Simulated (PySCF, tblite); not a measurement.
# C14H10: NMR shifts, electronic excitations, part 1 of 2

Wanted: NMR shifts, electronic excitations for C14H10 (`c1ccc2c(c1)ccc1ccccc12`).

Computed with tblite 0.8.0 and PySCF 2.14.0 and routines of our own; the level stands in each step. Atoms count from 0.

**Measured values to compare with.**

NIST CCCBDB Release 22 (SRD 101), experimental polarizabilities reports, for the gas: polarisability 24.779 Å³.

How close the calculation comes is told below.

## 1. The starting structure

24 atoms, charge 0, multiplicity 1; geometry from: force field, distance geometry or constructed start.

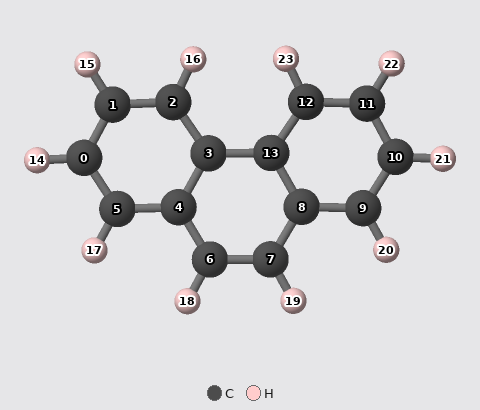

The starting geometry (carbon dark grey, hydrogen pink).

## 2. Geometry optimisation with GFN2-xTB

Job settings and geometry (Å):

```
{"job": {"kind": "relax", "xc": "GFN2-xTB", "basis": "xTB"}, "charge": 0, "multiplicity": 1}
C      3.576700    -0.107800     0.118500
C      2.972100    -1.354600     0.098800
C      1.587200    -1.467200     0.060400
C      0.734200    -0.323500     0.019900
C      1.371800     0.938300     0.045200
C      2.771000     1.034100     0.085700
C      0.606000     2.108600     0.007700
C     -0.780600     2.049700    -0.033800
C     -1.445500     0.815800    -0.052500
C     -2.855500     0.791300    -0.097500
C     -3.551600    -0.414100    -0.119100
C     -2.850700    -1.610200    -0.088300
C     -1.454000    -1.594900    -0.036500
C     -0.701900    -0.390500    -0.024500
H      4.651600    -0.009900     0.156100
H      3.586300    -2.253900     0.136500
H      1.166700    -2.466400     0.050900
H      3.258400     2.005200     0.099200
H      1.084100     3.085500     0.025200
H     -1.342100     2.979900    -0.055600
H     -3.421700     1.724500    -0.120600
H     -4.636300    -0.413900    -0.153700
H     -3.378400    -2.550300    -0.095400
H     -0.954800    -2.563800    -0.022000
```

Run with:

```sh
$ OMP_NUM_THREADS=2 python large_run.py task.json out
```

The driver reads the jobs from task.json and runs them one after another.

Output:

```text
step      E/eV     max force
  0    -954.19467    2.203
  1    -954.29162    1.216
  2    -954.31653    0.251
  3    -954.32132    0.157
  4    -954.33028    0.160
  5    -954.33481    0.142
  6    -954.33921    0.140
  7    -954.34199    0.093
  8    -954.34411    0.094
  9    -954.34561    0.093
 10    -954.34653    0.061
 11    -954.34698    0.043
 12    -954.34730    0.046
 13    -954.34770    0.047
 14    -954.34827    0.055
 15    -954.34884    0.054
 16    -954.34927    0.038
 17    -954.34956    0.033
 18    -954.34979    0.033
 19    -954.34998    0.035
 20    -954.35012    0.028
 21    -954.35022    0.016
```

The steps of the relaxation:

```
step  energy from step 0 (eV)  largest force (eV/Å)
   0                   0.0000                2.2024
   1                  -0.0969                1.2158
   2                  -0.1219                0.2515
   3                  -0.1267                0.1573
   4                  -0.1356                0.1606
   5                  -0.1401                0.1420
   6                  -0.1445                0.1402
   7                  -0.1473                0.0928
   8                  -0.1494                0.0942
   9                  -0.1509                0.0930
  10                  -0.1519                0.0614
  11                  -0.1523                0.0426
  12                  -0.1526                0.0467
  13                  -0.1530                0.0470
  14                  -0.1536                0.0546
  15                  -0.1542                0.0544
  16                  -0.1546                0.0383
  17                  -0.1549                0.0323
  18                  -0.1551                0.0335
  19                  -0.1553                0.0352
  20                  -0.1554                0.0275
  21                  -0.1556                0.0163
```

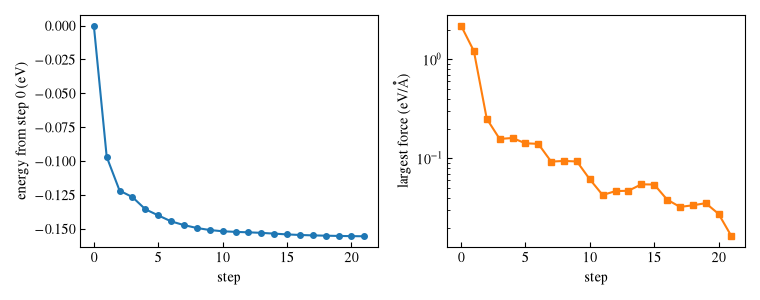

Energy and largest force along the relaxation.

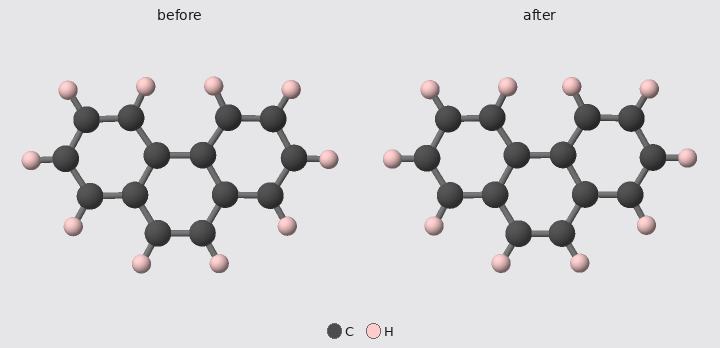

The geometry before (left) and after (right).

Distances of close pairs at the start and the end, largest changes first:

```
   bond  before (Å)  after (Å)  change (Å)
  C6–C7       1.388      1.351      -0.037
  C0–C5       1.398      1.370      -0.027
  C4–C6       1.399      1.424      +0.025
C11–C12       1.398      1.373      -0.025
  C2–C3       1.427      1.404      -0.023
  C7–C8       1.402      1.424      +0.022
 C9–C10       1.392      1.371      -0.022
  C1–C2       1.390      1.373      -0.017
```

The end geometry stands in the next job.

## 3. Geometry optimisation at PBE0-D3(BJ)/def2-SVP

Job settings and geometry (Å):

```
{"job": {"xc": "PBE0", "basis": "def2-SVP", "d3": "d3bj", "grid": 1, "kind": "geom"}, "charge": 0, "multiplicity": 1}
C      3.538733    -0.113208     0.118688
C      2.920569    -1.363711     0.103355
C      1.551837    -1.463106     0.059041
C      0.735663    -0.320981     0.025683
C      1.369280     0.944424     0.041824
C      2.770314     1.021130     0.086460
C      0.584208     2.132327     0.009924
C     -0.765071     2.074450    -0.033903
C     -1.445446     0.823339    -0.051715
C     -2.847926     0.779367    -0.098313
C     -3.516589    -0.416909    -0.114795
C     -2.793606    -1.609576    -0.085480
C     -1.421390    -1.590756    -0.039223
C     -0.705530    -0.382817    -0.022150
H      4.615673    -0.043450     0.154299
H      3.523906    -2.259230     0.128186
H      1.105784    -2.445027     0.047735
H      3.234786     1.997007     0.097678
H      1.097941     3.083599     0.023124
H     -1.358097     2.978250    -0.057908
H     -3.394091     1.711840    -0.121528
H     -4.595588    -0.440340    -0.150030
H     -3.318543    -2.553571    -0.098290
H     -0.893859    -2.531191    -0.018129
```

Output:

```text
step   0  E = -538.54551363  max force = 0.009083
step   1  E = -538.54768550  max force = 0.001476
step   2  E = -538.54769337  max force = 0.000166
optimisation converged
```

Run time: 42 s. Hardware: 2 threads of Arm Neoverse V1, shared host; peak memory 1.4 GiB.

The steps of the relaxation:

| step | energy from step 0 (eV) | largest force component (eV/Å) |
| --- | --- | --- |
| 0 | 0.0000 | 0.4671 |
| 1 | -0.0591 | 0.0759 |
| 2 | -0.0593 | 0.0085 |

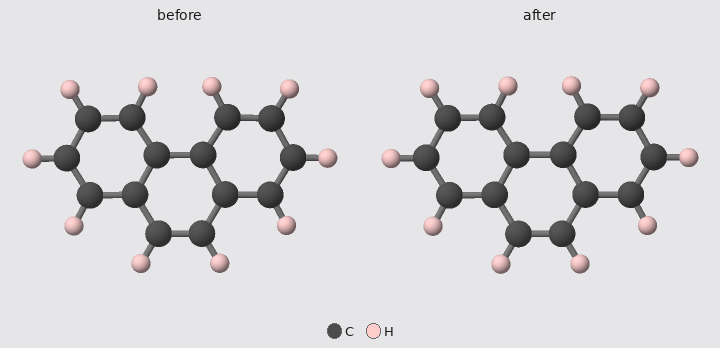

The geometry before (left) and after (right).

Distances of close pairs at the start and the end, largest changes first:

```
   bond  before (Å)  after (Å)  change (Å)
 C0–H14       1.080      1.092      +0.013
C10–H21       1.080      1.092      +0.013
 C5–H17       1.081      1.093      +0.012
 C1–H15       1.080      1.092      +0.012
 C9–H20       1.081      1.093      +0.012
C11–H22       1.080      1.092      +0.012
C12–H23       1.078      1.091      +0.012
 C2–H16       1.079      1.091      +0.012
```

The next job starts from the end point, and lists it.

```csv
at the end point,value
point group (found at 0.08 Å tolerance),C2v
"rotational constants (GHz, main isotopes)","1.616, 0.553, 0.412"
dipole moment (D),0.04
```

## 4. NMR shifts: GIAO PBE0/pcSseg-2

Job settings and geometry (Å):

```
{"job": {"kind": "nmr", "xc": "PBE0", "basis": "pcSseg-2", "pop": true}, "charge": 0, "multiplicity": 1}
C      3.581661    -0.144545     0.096294
C      2.956147    -1.403068     0.081888
C      1.578643    -1.497058     0.035953
C      0.763277    -0.344701     0.002403
C      1.401763     0.927414     0.017050
C      2.811646     0.999606     0.064110
C      0.608420     2.120129    -0.015971
C     -0.748415     2.060841    -0.061256
C     -1.434645     0.803159    -0.077687
C     -2.845452     0.752106    -0.124768
C     -3.513465    -0.454701    -0.140955
C     -2.780903    -1.653774    -0.109978
C     -1.400440    -1.627041    -0.063643
C     -0.687694    -0.408154    -0.046054
H      4.671189    -0.074511     0.132682
H      3.560444    -2.312824     0.106806
H      1.119953    -2.486476     0.025697
H      3.284752     1.985071     0.074623
H      1.122020     3.084834    -0.003834
H     -1.343877     2.977057    -0.085897
H     -3.401929     1.692772    -0.148221
H     -4.604941    -0.479865    -0.177429
H     -3.303888    -2.612827    -0.122643
H     -0.858219    -2.573023    -0.040486
```

Method: GIAO PBE0/pcSseg-2 NMR shielding, non-relativistic, gas phase.

Output:

```text
nearly dependent basis: matrix products in double precision
start: PBE on a coarse grid of 20395 points
cycle   1  E = -538.8849781301  dE =  2.032e+00  |g| = 6.954e-01  |ddm| = 4.134e+00
cycle   2  E = -538.7641635641  dE =  1.208e-01  |g| = 9.576e-01  |ddm| = 2.188e+00
cycle   3  E = -539.0202842325  dE = -2.561e-01  |g| = 9.997e-02  |ddm| = 1.296e+00
cycle   4  E = -539.0217627806  dE = -1.479e-03  |g| = 6.035e-02  |ddm| = 1.884e-01
cycle   5  E = -539.0225640192  dE = -8.012e-04  |g| = 2.513e-02  |ddm| = 7.908e-02
cycle   6  E = -539.0227037935  dE = -1.398e-04  |g| = 1.341e-02  |ddm| = 2.941e-02
cycle   7  E = -539.0227506764  dE = -4.688e-05  |g| = 2.083e-03  |ddm| = 1.216e-02
final grid: 190618 points
cycle   8  E = -539.0743300636  dE = -8.254e-03  |g| = 3.715e-02  |ddm| = 9.729e-01
cycle   9  E = -539.0744271402  dE = -9.708e-05  |g| = 2.902e-02  |ddm| = 1.031e-01
cycle  10  E = -539.0746500620  dE = -2.229e-04  |g| = 5.964e-03  |ddm| = 4.810e-02
cycle  11  E = -539.0746576018  dE = -7.540e-06  |g| = 2.579e-03  |ddm| = 7.305e-03
cycle  12  E = -539.0746591494  dE = -1.548e-06  |g| = 9.111e-04  |ddm| = 2.958e-03
cycle  13  E = -539.0746593649  dE = -2.155e-07  |g| = 2.716e-04  |ddm| = 1.057e-03
cycle  14  E = -539.0746593845  dE = -1.959e-08  |g| = 5.884e-05  |ddm| = 3.327e-04
converged SCF energy = -539.0746593845

GIAO shielding tensors (ppm)
atom      isotropic    diamagn.    paramagn.     s11        s22        s33       span
  0 C       48.472     253.515    -205.043    -64.479     36.340    173.557    238.036
  1 C       48.624     254.077    -205.452    -64.074     37.110    172.836    236.910
  2 C       52.408     258.721    -206.313    -56.451     37.784    175.890    232.340
  3 C       44.191     248.133    -203.943    -41.313     -8.006    181.891    223.204
  4 C       42.503     250.193    -207.690    -39.656    -20.335    187.499    227.155
  5 C       45.674     258.441    -212.767    -58.209     38.436    156.795    215.004
  6 C       47.183     258.118    -210.935    -56.607     46.002    152.153    208.760
  7 C       47.163     258.194    -211.031    -56.654     46.015    152.127    208.782
  8 C       42.492     250.235    -207.743    -39.658    -20.369    187.502    227.159
  9 C       45.671     258.386    -212.715    -58.216     38.469    156.760    214.977
 10 C       48.478     253.566    -205.089    -64.477     36.341    173.570    238.047
 11 C       48.617     254.117    -205.500    -64.096     37.134    172.813    236.909
 12 C       52.411     258.603    -206.192    -56.416     37.758    175.891    232.307
 13 C       44.187     248.184    -203.997    -41.298     -8.012    181.872    223.170
 14 H       23.360      27.354      -3.994     19.121     23.906     27.053      7.932
 15 H       23.293      29.398      -6.105     18.756     23.813     27.311      8.555
 16 H       22.049      36.077     -14.029     15.002     22.176     28.969     13.967
 17 H       23.072      31.703      -8.632     18.084     22.975     28.155     10.071
 18 H       23.209      33.308     -10.099     17.998     23.350     28.280     10.283
 19 H       23.207      33.313     -10.106     17.999     23.345     28.278     10.279
 20 H       23.072      31.735      -8.663     18.083     22.975     28.158     10.076
 21 H       23.360      27.461      -4.101     19.123     23.906     27.051      7.928
 22 H       23.293      29.464      -6.171     18.755     23.812     27.311      8.556
 23 H       22.052      36.057     -14.005     15.003     22.180     28.972     13.969
```

Wall time 70 s (2 threads of Arm Neoverse V1, shared host); peak memory 1.7 GiB.

Shifts follow as δ = σ(reference) − σ, with reference shieldings (ppm) from runs at the same level and on the same kind of geometry: $^{1}$H TMS 31.25, $^{13}$C TMS 184.1. The references are single molecules in the gas phase. Atoms listed in one row are averaged.

```
   atoms                  environment  σ (ppm)  δ (ppm)
  C4, C8  ring-fusion aromatic carbon     42.5    141.6
 C3, C13  ring-fusion aromatic carbon     44.2    139.9
  C5, C9                  aromatic CH     45.7    138.5
  C6, C7                  aromatic CH     47.2    137.0
 C0, C10                  aromatic CH     48.5    135.7
 C1, C11                  aromatic CH     48.6    135.5
 C2, C12                  aromatic CH     52.4    131.7
H16, H23   hydrogen on an aromatic CH    22.05     9.19
H17, H20   hydrogen on an aromatic CH    23.07     8.17
H18, H19   hydrogen on an aromatic CH    23.21     8.04
H15, H22   hydrogen on an aromatic CH    23.29     7.95
H14, H21   hydrogen on an aromatic CH    23.36     7.88
```

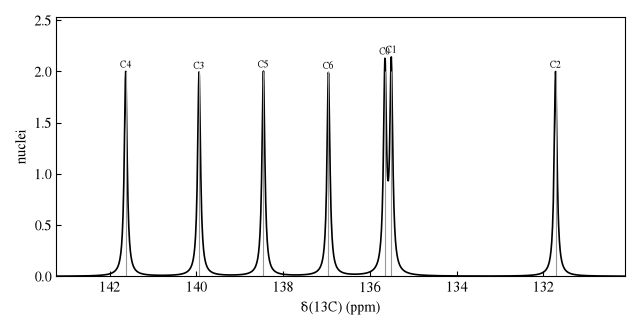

$^{13}$C lines at the computed shifts, without couplings. Lines are broadened to a width of 0.08 ppm (Lorentzian).

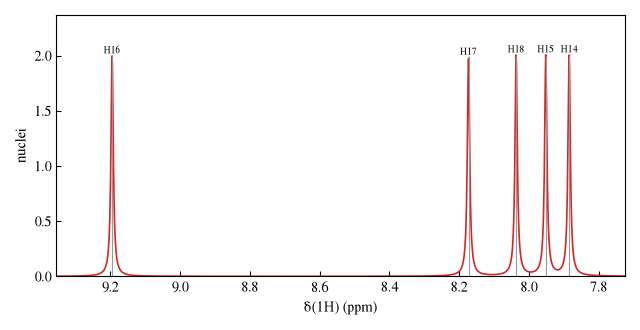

$^{1}$H lines at the computed shifts, without couplings. Lines are broadened to a width of 0.01 ppm (Lorentzian).

Charges from the same density, by scheme (e):

```csv
atoms,Mulliken,IAO,Hirshfeld,ESP fit
"C0, C10",0.03,-0.15,-0.05,-0.07
"C1, C11",-0.09,-0.15,-0.05,-0.16
"C2, C12",-0.11,-0.15,-0.05,-0.19
"C3, C13",0.17,0.00,0.00,0.02
"C4, C8",0.38,0.00,0.00,0.28
"C5, C9",-0.24,-0.15,-0.05,-0.30
"C6, C7",-0.20,-0.15,-0.05,-0.29
```

ESP fit charges:

C0 -0.07; C1 -0.16; C2 -0.20; C3 0.04; C4 0.27; C5 -0.30; C6 -0.29; C7 -0.30; C8 0.28; C9 -0.30; C10 -0.07; C11 -0.16; C12 -0.18; C13 0.00; H14 0.12; H15 0.13; H16 0.14; H17 0.15; H18 0.17; H19 0.17; H20 0.15; H21 0.12; H22 0.13; H23 0.14

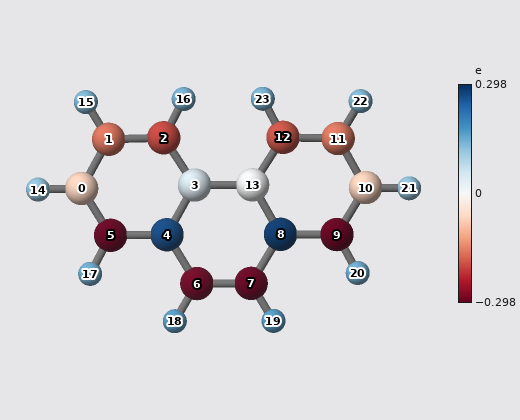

ESP fit charges, as colours on the atoms.

Mayer bond orders: C0–C1 1.32, C1–C2 1.52, C2–C3 1.28, C3–C4 1.36, C4–C5 1.27, C4–C6 1.10, C6–C7 1.64, C7–C8 1.10, C8–C9 1.27, C9–C10 1.51, C10–C11 1.32, C11–C12 1.52, C12–C13 1.28, C5–C0 1.51, C13–C8 1.36, C13–C3 1.17.

Ring of atoms C0, C1, C2, C3, C4, C5: NICS(0) -8.7, NICS(1) -10.5, NICS(1)zz -29.5 ppm (means of both faces).

Ring of atoms C3, C4, C6, C7, C8, C13: NICS(0) -5.7, NICS(1) -8.2, NICS(1)zz -20.9 ppm (means of both faces).

## 5. NMR shifts: GIAO KT3/pcSseg-2

The job, as its differences from that of step 4:

```diff
@@ -1,2 +1,2 @@
-{"job": {"kind": "nmr", "xc": "PBE0", "basis": "pcSseg-2", "pop": true}, "charge": 0, "multiplicity": 1}
+{"job": {"kind": "nmr", "xc": "KT3", "basis": "pcSseg-2", "pop": false}, "charge": 0, "multiplicity": 1}
 C      3.581661    -0.144545     0.096294
```

Method: GIAO KT3/pcSseg-2 NMR shielding, non-relativistic, gas phase.

Output:

```text
nearly dependent basis: matrix products in double precision
start: PBE on a coarse grid of 20395 points
cycle   1  E = -538.8849781301  dE =  2.032e+00  |g| = 6.954e-01  |ddm| = 4.134e+00
cycle   2  E = -538.7641635641  dE =  1.208e-01  |g| = 9.576e-01  |ddm| = 2.188e+00
cycle   3  E = -539.0202842325  dE = -2.561e-01  |g| = 9.997e-02  |ddm| = 1.296e+00
cycle   4  E = -539.0217627806  dE = -1.479e-03  |g| = 6.035e-02  |ddm| = 1.884e-01
cycle   5  E = -539.0225640192  dE = -8.012e-04  |g| = 2.513e-02  |ddm| = 7.908e-02
cycle   6  E = -539.0227037935  dE = -1.398e-04  |g| = 1.341e-02  |ddm| = 2.941e-02
cycle   7  E = -539.0227506764  dE = -4.688e-05  |g| = 2.083e-03  |ddm| = 1.216e-02
final grid: 190618 points
cycle   8  E = -548.7369466494  dE = -5.487e-02  |g| = 3.701e-02  |ddm| = 8.174e+00
cycle   9  E = -548.7370491764  dE = -1.025e-04  |g| = 1.436e-02  |ddm| = 2.940e-01
cycle  10  E = -548.7369360090  dE =  1.132e-04  |g| = 2.424e-02  |ddm| = 3.816e-02
cycle  11  E = -548.7371048644  dE = -1.689e-04  |g| = 3.535e-03  |ddm| = 2.199e-02
cycle  12  E = -548.7371076173  dE = -2.753e-06  |g| = 1.784e-03  |ddm| = 4.644e-03
cycle  13  E = -548.7371084899  dE = -8.726e-07  |g| = 3.235e-04  |ddm| = 1.972e-03
cycle  14  E = -548.7371085151  dE = -2.516e-08  |g| = 1.263e-04  |ddm| = 4.660e-04
cycle  15  E = -548.7371085178  dE = -2.745e-09  |g| = 6.681e-05  |ddm| = 1.620e-04
converged SCF energy = -548.7371085178

GIAO shielding tensors (ppm)
atom      isotropic    diamagn.    paramagn.     s11        s22        s33       span
  0 C       57.361     255.460    -198.099    -44.788     49.144    167.728    212.517
  1 C       57.537     258.154    -200.617    -44.388     49.968    167.032    211.420
  2 C       61.595     266.091    -204.496    -37.384     50.051    172.118    209.502
  3 C       53.128     269.376    -216.248    -23.015      5.618    176.780    199.794
  4 C       51.537     267.254    -215.717    -21.537     -6.453    182.601    204.137
  5 C       54.700     261.257    -206.556    -38.970     50.856    152.215    191.186
  6 C       55.917     260.647    -204.730    -36.223     56.231    147.742    183.965
  7 C       55.896     260.715    -204.819    -36.270     56.245    147.714    183.984
  8 C       51.528     267.281    -215.754    -21.541     -6.484    182.608    204.149
  9 C       54.699     261.285    -206.587    -38.976     50.887    152.185    191.162
 10 C       57.367     255.588    -198.221    -44.783     49.147    167.738    212.521
 11 C       57.528     258.227    -200.700    -44.410     49.988    167.006    211.416
 12 C       61.595     266.028    -204.433    -37.357     50.026    172.115    209.472
 13 C       53.123     269.486    -216.362    -23.001      5.611    176.759    199.760
 14 H       23.783      23.782       0.001     19.677     24.616     27.056      7.379
 15 H       23.712      27.066      -3.354     19.308     24.518     27.309      8.001
 16 H       22.488      37.201     -14.712     15.622     22.866     28.978     13.355
 17 H       23.520      29.211      -5.690     18.773     23.649     28.139      9.366
 18 H       23.659      30.683      -7.023     18.690     24.051     28.236      9.546
 19 H       23.657      30.712      -7.055     18.690     24.047     28.233      9.543
 20 H       23.521      29.305      -5.784     18.772     23.649     28.142      9.370
 21 H       23.784      23.964      -0.181     19.681     24.615     27.055      7.373
 22 H       23.712      27.173      -3.461     19.308     24.517     27.310      8.002
 23 H       22.492      37.173     -14.681     15.625     22.870     28.981     13.356
```

Wall time 43 s (2 threads of Arm Neoverse V1, shared host); peak memory 1.4 GiB.

## 6. NMR shifts: GIAO PBE0/pcSseg-1 in chloroform

The job, as its differences from that of step 5:

```diff
@@ -1,2 +1,2 @@
-{"job": {"kind": "nmr", "xc": "KT3", "basis": "pcSseg-2", "pop": false}, "charge": 0, "multiplicity": 1}
+{"job": {"kind": "nmr", "xc": "PBE0", "basis": "pcSseg-1", "pop": false, "solvent": "chloroform"}, "charge": 0, "multiplicity": 1}
 C      3.581661    -0.144545     0.096294
```

Level: GIAO PBE0/pcSseg-1 NMR shielding, non-relativistic, IEF-PCM chloroform.

Output:

```text
start: PBE on a coarse grid of 20395 points
cycle   1  E = -538.5617774985  dE =  2.054e+00  |g| = 6.166e-01  |ddm| = 5.711e+00
cycle   2  E = -538.5131152422  dE =  4.866e-02  |g| = 7.574e-01  |ddm| = 1.876e+00
cycle   3  E = -538.6707717067  dE = -1.577e-01  |g| = 1.106e-01  |ddm| = 1.122e+00
cycle   4  E = -538.6728450729  dE = -2.073e-03  |g| = 6.516e-02  |ddm| = 1.764e-01
cycle   5  E = -538.6741124018  dE = -1.267e-03  |g| = 9.205e-03  |ddm| = 9.695e-02
cycle   6  E = -538.6741268456  dE = -1.444e-05  |g| = 5.683e-03  |ddm| = 1.358e-02
final grid: 190618 points
cycle   7  E = -538.8306673176  dE = -7.488e-03  |g| = 4.019e-02  |ddm| = 6.634e-01
cycle   8  E = -538.8307722265  dE = -1.049e-04  |g| = 3.425e-02  |ddm| = 8.023e-02
cycle   9  E = -538.8310907957  dE = -3.186e-04  |g| = 7.049e-03  |ddm| = 5.498e-02
cycle  10  E = -538.8311014098  dE = -1.061e-05  |g| = 2.942e-03  |ddm| = 1.075e-02
cycle  11  E = -538.8311063190  dE = -4.909e-06  |g| = 6.675e-04  |ddm| = 3.539e-03
cycle  12  E = -538.8311063929  dE = -7.394e-08  |g| = 2.511e-04  |ddm| = 9.427e-04
cycle  13  E = -538.8311054709  dE =  9.221e-07  |g| = 5.085e-05  |ddm| = 4.041e-04
converged SCF energy = -538.8311054709

GIAO shielding tensors (ppm)
atom      isotropic    diamagn.    paramagn.     s11        s22        s33       span
  0 C       51.791     255.092    -203.301    -57.912     37.182    176.103    234.015
  1 C       52.045     252.701    -200.656    -57.317     37.985    175.468    232.785
  2 C       56.525     250.745    -194.219    -49.035     40.344    178.267    227.303
  3 C       51.181     249.593    -198.412    -31.841      1.138    184.246    216.086
  4 C       49.204     255.479    -206.274    -30.716    -11.303    189.631    220.347
  5 C       50.061     247.027    -196.967    -50.980     40.371    160.790    211.770
  6 C       51.445     250.987    -199.543    -49.870     47.804    156.400    206.271
  7 C       51.448     250.981    -199.533    -49.887     47.860    156.372    206.259
  8 C       49.200     255.510    -206.310    -30.707    -11.330    189.636    220.343
  9 C       50.071     247.145    -197.074    -50.972     40.428    160.757    211.729
 10 C       51.802     255.113    -203.311    -57.904     37.186    176.123    234.027
 11 C       52.034     252.743    -200.709    -57.338     37.993    175.447    232.785
 12 C       56.532     250.828    -194.297    -48.998     40.330    178.264    227.262
 13 C       51.179     249.634    -198.455    -31.819      1.128    184.229    216.048
 14 H       23.278      27.911      -4.633     18.911     24.586     26.336      7.424
 15 H       23.203      28.942      -5.739     18.485     24.467     26.658      8.172
 16 H       22.097      34.100     -12.003     14.732     23.054     28.506     13.774
 17 H       23.051      30.842      -7.791     17.821     23.820     27.512      9.691
 18 H       23.187      31.925      -8.738     17.782     24.263     27.518      9.736
 19 H       23.186      31.921      -8.735     17.784     24.259     27.516      9.732
 20 H       23.052      30.889      -7.837     17.820     23.820     27.515      9.695
 21 H       23.278      27.980      -4.702     18.914     24.585     26.335      7.421
 22 H       23.203      28.981      -5.778     18.484     24.468     26.657      8.173
 23 H       22.101      34.112     -12.011     14.735     23.059     28.509     13.774
```

Run time: 16 s. Hardware: 2 threads of Arm Neoverse V1, shared host; peak memory 1 GiB.

(Continued in part 2 of 2.)
